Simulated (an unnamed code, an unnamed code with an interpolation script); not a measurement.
# Settings in Wannier-interpolated G0W0: Al2ZnSe4 (I-4)

Wanted: errors and cost of interpolated bands of Al2ZnSe4 (I-4) under coarser or faulty settings.

Program: the unnamed code. Level of theory: maximally localised Wannier functions, LDA, plane waves, PAW; PAW set soft_1. Results are calculated unless marked as measured.

**1. The starting structure**

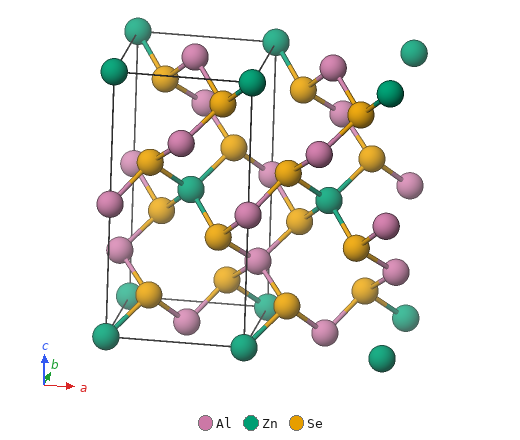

The cell as given, slightly off an axis (aluminium pink, zinc teal, selenium orange). 2×1×1 cells are drawn. This picture shows the conventional cell, with its axes. Bonds to atoms that aren't drawn are left out. Some periodic images of atoms are drawn too.

The cell and positions come from the Crystallography Open Database and are kept as given unless a step says otherwise.

**2. Wannier model on 8×8×8**

Localised functions give a small Hamiltonian that interpolates between mesh points at no cost.

File input.yaml:

```yaml
crystal:
  lattice:
    - [-2.7515, 2.7515, 5.45]
    - [2.7515, -2.7515, 5.45]
    - [2.7515, 2.7515, -5.45]
  atoms:
    - { symbol: Al, position: [0.75, 0.25, 0.5] }
    - { symbol: Al, position: [0.5, 0.5, 0.0] }
    - { symbol: Zn, position: [0.0, 0.0, 0.0] }
    - { symbol: Se, position: [0.38, 0.39, 0.51] }
    - { symbol: Se, position: [0.61, 0.12, 0.99] }
    - { symbol: Se, position: [0.88, 0.87, 0.49] }
    - { symbol: Se, position: [0.13, 0.62, 0.01] }
kpoints:
  mp_grid: { grid: [4, 4, 4] }
hamiltonian:
  xc: lda
  pseudopotentials: { kind: paw, paw: { folder: soft_1 }, xc_functional: pbe }
scf:
  occupations: { method: fixed }
  n_extra_bands: 87
output:
  wannier:
    kmesh: [8, 8, 8]
    projections:
      - { species: Al, l: s, shell: 3 }
      - { species: Al, l: p, shell: 3 }
      - { species: Se, l: p, shell: 4 }
    minimise: true
    write_hr: true
    seedname: w
    conv_tol: 1.0e-06
    max_iter: 20000
    stability_check: false
    disentanglement:
      window: [-0.31, 15.39]
      frozen_window: [-0.31, 10.16]
      conv_tol: 1.0e-08
```

Launch:

```
dft run input.yaml --threads 2 --pin off --max-ram 92160MiB --backend cuda --events-out ev --progress --plain --runs-dir out --devices 1 --max-vram 13GiB
```

Numbers of over 12 decimals in the logs are rounded to 6 here.

The program printed:

```text
scf.n_extra_bands = 87 over 41 filled bands (N_el = 82.0): the run solves 128 bands
GPUs: using 1 of 1 available (devices: 1).
Engine: dft, x86_64-unknown-linux-gnu
Pseudopotentials: kind: paw
Pseudopotential: Al, paw, valence charge 3, recommended cutoff 420 eV (normal), soft_1/Al.paw
Pseudopotential: Zn, paw, valence charge 12, recommended cutoff 420 eV (normal), soft_1/Zn.paw
Pseudopotential: Se, paw, valence charge 16, recommended cutoff 420 eV (normal), soft_1/Se.paw
Functional definition: SPW92
  exchange = slater_x
  correlation = pw_c
device memory: the entry about to start is reckoned to put 3.5 GiB on a device that reports 49.7 GiB free (of which the cap on the GPU budget leaves the run 13.0 GiB)
GPU FFT provider: cuFFT
GPU libraries: cuBLAS 13.8.2, cuFFT 12.4.0, cuSOLVER 12.3.4
Crystal: 7 atoms, lattice volume = 165.042 Å³
Basis set: ecut = 420 eV, 3219 PW (Γ)
Bands: 128, of which v1, the nominal top of the filled ones, is band 41 counted from 1 (40 counted from 0)
Symmetry: 4 space group operations
Space group: I-4 (ITA 82), of the structure as read, at distance tolerance 5.5e-5 Å
k-points: 14 of 64 (time reversal used)
Non-local potential: Al, projectors of the file, l = 0: 2, l = 1: 2, l = 2: 1
Non-local potential: Zn, projectors of the file, l = 0: 2, l = 1: 2, l = 2: 3, l = 3: 1
Non-local potential: Se, projectors of the file, l = 0: 2, l = 1: 2, l = 2: 3, l = 3: 1
PAW form: soft (Blöchl's): semilocal exchange-correlation on the pseudo side does not see the compensation charge
PAW frozen core: Al, regenerated for the run's functional, and the local potential with it (the file was generated under x = pbe(κ = 0.804, μ = 0.219515), c = pbe(β = 0.066725))
PAW frozen core: Zn, regenerated for the run's functional, and the local potential with it (the file was generated under x = pbe(κ = 0.804, μ = 0.219515), c = pbe(β = 0.066725))
PAW frozen core: Se, regenerated for the run's functional, and the local potential with it (the file was generated under x = pbe(κ = 0.804, μ = 0.219515), c = pbe(β = 0.066725))
PAW one-centre angular grid: Al, 110 points (default); XC on 64 Gauss nodes
PAW one-centre angular grid: Zn, 590 points (default); XC on 64 Gauss nodes
PAW one-centre angular grid: Se, 590 points (default); XC on 64 Gauss nodes
Initial density: superposition of atomic densities (chi_scale 0.1, normalization cell, long waves kept (reshape's long-wave potential 0.04 eV rms))
Initial wavefunctions: pseudopotential atomic-orbital guess
GPU buffer pool allocated for 91125 grid points (all kernels)
GPU transforms: local potential and band sums: pruned to the plane-wave sphere, on 45×45×45
Functional: x = slater, c = lda
[...]
E_local      = -13822.659036  (includes V_loc(G=0)·N_el)
  E_nonlocal   = -558.853751
  E_hartree    = 6890.153158
  E_xc         = -492.886810
  E_vxc        = -474.587284  (∫ρ·V_xc dr)
  E_paw        = -10899.068880  (= ΣΔE_a)
  E_vpaw       = -1207.745366  (= ΣTr[D̂ρ^β])
  E_aug_tail   = -0.001721  (compensation charges beyond the density's cutoff)
  E_ewald      = -7580.047207
  E_core_change = 10.538016  (= ΣΔE_core)
  E_smearing   = -0.000000  (= −TS)
  E_closure    = -0.000000  (closes the sum)
  Σ components = -25810.674157   (vs F -25810.674157, Δ=0.00e0)
--- Band table (eV; the first three rows and the last of 14) ---
  k-point 0: bands = [... 37 lower, 3.7434, 5.3275, 5.3703, 5.3703, 7.5571, 8.0642, 9.2060, 10.5166, ... 83 higher]
  k-point 1: bands = [... 37 lower, 4.0546, 4.3265, 4.7418, 5.3462, 8.6760, 9.2543, 9.7175, 10.4813, ... 83 higher]
  k-point 2: bands = [... 37 lower, 4.4424, 4.9364, 5.0476, 5.3251, 8.0335, 8.9325, 9.5517, 10.6623, ... 83 higher]
  k-point 13: bands = [... 37 lower, 4.0266, 4.0266, 4.7902, 4.7902, 8.0776, 8.0776, 8.4076, 8.8524, ... 83 higher]
Wannier search: line search 1 of at most 20000: gauge-dependent spread (as the search counts it) 104.8970668 Å², largest recent change 5.3e0 Å² against conv_tol 1.0e-6 Å², 0 stops escaped
Wannier search: line search 100 of at most 20000: gauge-dependent spread (as the search counts it) 48.4851601 Å², largest recent change 4.8e-1 Å² against conv_tol 1.0e-6 Å², 0 stops escaped
Wannier search: line search 200 of at most 20000: gauge-dependent spread (as the search counts it) 43.9321030 Å², largest recent change 6.0e-3 Å² against conv_tol 1.0e-6 Å², 0 stops escaped
Wannier search: line search 300 of at most 20000: gauge-dependent spread (as the search counts it) 43.6888505 Å², largest recent change 1.4e-3 Å² against conv_tol 1.0e-6 Å², 0 stops escaped
Wannier search: line search 400 of at most 20000: gauge-dependent spread (as the search counts it) 43.4699580 Å², largest recent change 6.2e-3 Å² against conv_tol 1.0e-6 Å², 0 stops escaped
Wannier search: line search 500 of at most 20000: gauge-dependent spread (as the search counts it) 43.2873332 Å², largest recent change 1.9e-3 Å² against conv_tol 1.0e-6 Å², 0 stops escaped
Wannier search: line search 600 of at most 20000: gauge-dependent spread (as the search counts it) 38.0262585 Å², largest recent change 6.0e-2 Å² against conv_tol 1.0e-6 Å², 0 stops escaped
Wannier search: line search 700 of at most 20000: gauge-dependent spread (as the search counts it) 36.9346768 Å², largest recent change 6.0e-3 Å² against conv_tol 1.0e-6 Å², 0 stops escaped
[...]
Wannier search: line search 9600 of at most 20000: gauge-dependent spread (as the search counts it) 8.9616947 Å², largest recent change 1.7e-6 Å² against conv_tol 1.0e-6 Å², 0 stops escaped
Wannier search: line search 9700 of at most 20000: gauge-dependent spread (as the search counts it) 8.9615408 Å², largest recent change 1.8e-6 Å² against conv_tol 1.0e-6 Å², 0 stops escaped
Wannier search: line search 9800 of at most 20000: gauge-dependent spread (as the search counts it) 8.9613829 Å², largest recent change 1.8e-6 Å² against conv_tol 1.0e-6 Å², 0 stops escaped
Wannier search: line search 9900 of at most 20000: gauge-dependent spread (as the search counts it) 8.9612808 Å², largest recent change 1.5e-6 Å² against conv_tol 1.0e-6 Å², 0 stops escaped
[key lines of the parts left out:]
SCF converged after 9 iterations
Free energy (F): -25810.674157 eV
Fermi energy:    5.370327 eV
```

The job ended after 3.2 min (1 × NVIDIA H100 80GB HBM3 (shared by 6 runs) with 2 threads of AMD EPYC 7R13 (Zen 3), shared host; peak memory 2.4 GiB).

Numbers from this step:

| Quantity | Value |
| --- | --- |
| gauge-invariant spread | 70.41 Å² |
| diagonal spread | 0.2228 Å² |
| off-diagonal spread | 8.738 Å² |
| total spread | 79.37 Å² |
| least projectability | 5.41e-5 |
| localisation steps | 9945 |
| disentanglement steps | 1836 |
| r.m.s. interpolation error | 0.002812 eV |
| r.m.s. error near the gap | 0.003619 eV |

Near the gap the model misses directly solved bands by 3.6 meV r.m.s. and by 82 meV at most in the window tested. This tests the starting bands, not the corrections carried with them.

**3. Wannier model on 4×4×4**

Changes to input.yaml since step 2:

```diff
@@ -23,3 +23,3 @@
   wannier:
-    kmesh: [8, 8, 8]
+    kmesh: [4, 4, 4]
     projections:
```

The program printed:

```text
scf.n_extra_bands = 87 over 41 filled bands (N_el = 82.0): the run solves 128 bands
GPUs: using 1 of 1 available (devices: 1).
Engine: dft, x86_64-unknown-linux-gnu
Pseudopotentials: kind: paw
Pseudopotential: Al, paw, valence charge 3, recommended cutoff 420 eV (normal), soft_1/Al.paw
Pseudopotential: Zn, paw, valence charge 12, recommended cutoff 420 eV (normal), soft_1/Zn.paw
Pseudopotential: Se, paw, valence charge 16, recommended cutoff 420 eV (normal), soft_1/Se.paw
Functional definition: SPW92
  exchange = slater_x
  correlation = pw_c
device memory: the entry about to start is reckoned to put 3.5 GiB on a device that reports 38.7 GiB free (of which the cap on the GPU budget leaves the run 13.0 GiB)
GPU FFT provider: cuFFT
GPU libraries: cuBLAS 13.8.2, cuFFT 12.4.0, cuSOLVER 12.3.4
Crystal: 7 atoms, lattice volume = 165.042 Å³
Basis set: ecut = 420 eV, 3219 PW (Γ)
Bands: 128, of which v1, the nominal top of the filled ones, is band 41 counted from 1 (40 counted from 0)
Symmetry: 4 space group operations
Space group: I-4 (ITA 82), of the structure as read, at distance tolerance 5.5e-5 Å
k-points: 14 of 64 (time reversal used)
Non-local potential: Al, projectors of the file, l = 0: 2, l = 1: 2, l = 2: 1
Non-local potential: Zn, projectors of the file, l = 0: 2, l = 1: 2, l = 2: 3, l = 3: 1
Non-local potential: Se, projectors of the file, l = 0: 2, l = 1: 2, l = 2: 3, l = 3: 1
PAW form: soft (Blöchl's): semilocal exchange-correlation on the pseudo side does not see the compensation charge
[...]
NSCF: frozen V_eff on 14 k-points
[...]
device memory: the entry about to start is reckoned to put 2.8 GiB on a device that reports 38.7 GiB free (of which the cap on the GPU budget leaves the run 13.0 GiB)
NSCF: frozen V_eff on 16 k-points
the Wannier pass solved 16 of the 64 points of its mesh, and has the states at the others by symmetry: states obtained by the crystal's operations at points that were solved too leave a residual of 4.18e-13 eV (read by the count's bands and the next), within 1.11e-5 eV
SCF converged after 9 iterations
Free energy (F): -25810.674157 eV
Harris-Foulkes:  -25810.674157 eV  (|F-HF|=7.31e-9)
Internal energy: -25810.674157 eV  (E = F + TS)
E sigma→0 (E₀):  -25810.674157 eV
Fermi energy:    5.370327 eV
--- Per-component energies (eV) ---
  E_band       = -1641.384625
  E_kinetic    = 642.152074
  E_local      = -13822.659036  (includes V_loc(G=0)·N_el)
  E_nonlocal   = -558.853751
  E_hartree    = 6890.153158
  E_xc         = -492.886810
  E_vxc        = -474.587284  (∫ρ·V_xc dr)
  E_paw        = -10899.068880  (= ΣΔE_a)
  E_vpaw       = -1207.745366  (= ΣTr[D̂ρ^β])
  E_aug_tail   = -0.001721  (compensation charges beyond the density's cutoff)
  E_ewald      = -7580.047207
  E_core_change = 10.538016  (= ΣΔE_core)
  E_smearing   = -0.000000  (= −TS)
  E_closure    = -0.000000  (closes the sum)
  Σ components = -25810.674157   (vs F -25810.674157, Δ=0.00e0)
--- Band table (eV; the first three rows and the last of 14) ---
  k-point 0: bands = [... 37 lower, 3.7434, 5.3275, 5.3703, 5.3703, 7.5571, 8.0642, 9.2060, 10.5166, ... 83 higher]
  k-point 1: bands = [... 37 lower, 4.0546, 4.3265, 4.7418, 5.3462, 8.6760, 9.2543, 9.7175, 10.4813, ... 83 higher]
  k-point 2: bands = [... 37 lower, 4.4424, 4.9364, 5.0476, 5.3251, 8.0335, 8.9325, 9.5517, 10.6623, ... 83 higher]
  k-point 13: bands = [... 37 lower, 4.0266, 4.0266, 4.7902, 4.7902, 8.0776, 8.0776, 8.4076, 8.8524, ... 83 higher]
```

Wall time 12 s (1 × NVIDIA H100 80GB HBM3 (shared by 6 runs) with 2 threads); peak memory 1.1 GiB.

The run ended with an error after its SCF cycle had converged; no result of it is taken.

**4. A faulty Wannier input**

Changes to input.yaml since step 3:

```diff
@@ -35,4 +35,4 @@
     disentanglement:
-      window: [-0.31, 15.39]
-      frozen_window: [-0.31, 10.16]
+      window: [-0.31, 7.56]
+      frozen_window: [-0.31, 7.36]
       conv_tol: 1.0e-08
```

The program printed:

```text
scf.n_extra_bands = 87 over 41 filled bands (N_el = 82.0): the run solves 128 bands
GPUs: using 1 of 1 available (devices: 1).
Engine: dft, x86_64-unknown-linux-gnu
Pseudopotentials: kind: paw
Pseudopotential: Al, paw, valence charge 3, recommended cutoff 420 eV (normal), soft_1/Al.paw
Pseudopotential: Zn, paw, valence charge 12, recommended cutoff 420 eV (normal), soft_1/Zn.paw
Pseudopotential: Se, paw, valence charge 16, recommended cutoff 420 eV (normal), soft_1/Se.paw
Functional definition: SPW92
  exchange = slater_x
  correlation = pw_c
device memory: the entry about to start is reckoned to put 3.5 GiB on a device that reports 38.6 GiB free (of which the cap on the GPU budget leaves the run 13.0 GiB)
GPU FFT provider: cuFFT
GPU libraries: cuBLAS 13.8.2, cuFFT 12.4.0, cuSOLVER 12.3.4
Crystal: 7 atoms, lattice volume = 165.042 Å³
Basis set: ecut = 420 eV, 3219 PW (Γ)
Bands: 128, of which v1, the nominal top of the filled ones, is band 41 counted from 1 (40 counted from 0)
Symmetry: 4 space group operations
Space group: I-4 (ITA 82), of the structure as read, at distance tolerance 5.5e-5 Å
k-points: 14 of 64 (time reversal used)
Non-local potential: Al, projectors of the file, l = 0: 2, l = 1: 2, l = 2: 1
Non-local potential: Zn, projectors of the file, l = 0: 2, l = 1: 2, l = 2: 3, l = 3: 1
Non-local potential: Se, projectors of the file, l = 0: 2, l = 1: 2, l = 2: 3, l = 3: 1
PAW form: soft (Blöchl's): semilocal exchange-correlation on the pseudo side does not see the compensation charge
[...]
NSCF: frozen V_eff on 14 k-points
[...]
device memory: the entry about to start is reckoned to put 2.8 GiB on a device that reports 42.3 GiB free (of which the cap on the GPU budget leaves the run 13.0 GiB)
NSCF: frozen V_eff on 16 k-points
the Wannier pass solved 16 of the 64 points of its mesh, and has the states at the others by symmetry: states obtained by the crystal's operations at points that were solved too leave a residual of 4.18e-13 eV (read by the count's bands and the next), within 1.11e-5 eV
SCF converged after 9 iterations
Free energy (F): -25810.674157 eV
Harris-Foulkes:  -25810.674157 eV  (|F-HF|=7.31e-9)
Internal energy: -25810.674157 eV  (E = F + TS)
E sigma→0 (E₀):  -25810.674157 eV
Fermi energy:    5.370327 eV
--- Per-component energies (eV) ---
  E_band       = -1641.384625
  E_kinetic    = 642.152074
  E_local      = -13822.659036  (includes V_loc(G=0)·N_el)
  E_nonlocal   = -558.853751
  E_hartree    = 6890.153158
  E_xc         = -492.886810
  E_vxc        = -474.587284  (∫ρ·V_xc dr)
  E_paw        = -10899.068880  (= ΣΔE_a)
  E_vpaw       = -1207.745366  (= ΣTr[D̂ρ^β])
  E_aug_tail   = -0.001721  (compensation charges beyond the density's cutoff)
  E_ewald      = -7580.047207
  E_core_change = 10.538016  (= ΣΔE_core)
  E_smearing   = -0.000000  (= −TS)
  E_closure    = -0.000000  (closes the sum)
  Σ components = -25810.674157   (vs F -25810.674157, Δ=0.00e0)
--- Band table (eV; the first three rows and the last of 14) ---
  k-point 0: bands = [... 37 lower, 3.7434, 5.3275, 5.3703, 5.3703, 7.5571, 8.0642, 9.2060, 10.5166, ... 83 higher]
  k-point 1: bands = [... 37 lower, 4.0546, 4.3265, 4.7418, 5.3462, 8.6760, 9.2543, 9.7175, 10.4813, ... 83 higher]
  k-point 2: bands = [... 37 lower, 4.4424, 4.9364, 5.0476, 5.3251, 8.0335, 8.9325, 9.5517, 10.6623, ... 83 higher]
  k-point 13: bands = [... 37 lower, 4.0266, 4.0266, 4.7902, 4.7902, 8.0776, 8.0776, 8.4076, 8.8524, ... 83 higher]
```

Run time: 8.3 s. Hardware: 1 × NVIDIA H100 80GB HBM3 (shared by 6 runs) with 2 threads; peak memory 1.1 GiB.

The self-consistent loop converged; the step after it was not made. The program's words: output.wannier: at mesh point 0 (counted from 0) output.wannier.disentanglement.window holds 13 states for 20 functions, beside 0 of inner shells that are left out. Raise the window's top, and output.wannier.disentanglement.top_band where it is typed. No Wannier file is written

The fault put into this input: an outer window with too few states.

**5. G0W0: 4×4×4 mesh, 688 empty bands, screening to 150 eV, PAW set soft_1 files**

G0W0 replaces the xc potential by the self-energy, built once from these orbitals. Only a window of levels is corrected, while the sums run over the empty bands that the input names.

This step: G0W0 on LDA, plane waves, PAW; PAW set soft_1.

input.yaml, the sections that differ from step 4:

```yaml
scf:
  occupations: { method: fixed }
gw:
  n_empty_bands: 688
  ecut_chi: 150.0
  qp_bands: [v12, c6]
  screening: { model: contour_deformation }
# crystal, kpoints, hamiltonian: as in step 4
# output: removed
```

The program printed:

```text
GPUs: using 1 of 1 available (devices: 1).
[...]
GPU FFT provider: cuFFT
GPU libraries: cuBLAS 13.8.2, cuFFT 12.4.0, cuSOLVER 12.3.4
Crystal: 7 atoms, lattice volume = 165.042 Å³
Basis set: ecut = 420 eV, 3219 PW (Γ)
Bands: 50, of which v1, the nominal top of the filled ones, is band 41 counted from 1 (40 counted from 0)
Symmetry: 4 space group operations
[...]
k-points: 14 of 64 (time reversal used)
[...]
0    37      3.7434   -17.4498     2.1300   -14.5443  0.7559     2.9562     2.9679  root
[...]
13    44      8.4076    -7.5635    -3.8677   -12.0317  0.7971     9.0121     9.0081  root
    13    45      8.8524    -7.0739    -3.8949   -11.5150  0.7959     9.4023     9.3987  root
    13    46      9.3570    -7.6913    -4.0578   -12.3156  0.7901     9.9278     9.9235  root
    13    47      9.5148    -8.7478    -4.1909   -13.6324  0.7853    10.2151    10.2085  root
[key lines of the parts left out:]
SCF converged after 9 iterations
Free energy (F): -25810.674157 eV
Fermi energy:    5.370301 eV
```

It took 3.6 min on 1 × NVIDIA H100 80GB HBM3 (shared by 6 runs) with 2 threads; peak memory 2.3 GiB; 5.9 min of CPU time.

The G0W0 gap on the mesh is 3.607 eV.

[end of part 1 of 2]

[Paths, hosts, dates, memory and timing lines, banners, echoed tables and standing remarks are left out of the program output.]

[Logs are printed without paths, hosts, clocks, repeated set-up lines and the standing remarks that a program may print on its own settings, such as how far it seeks lower states.]

[Runs of the session that timed out or met a known fault of the program may be left out.]

[Hosts, paths, dates, database ids (printed as entryN), source tags and the programs' standing remarks are cut or masked in the printed files.]
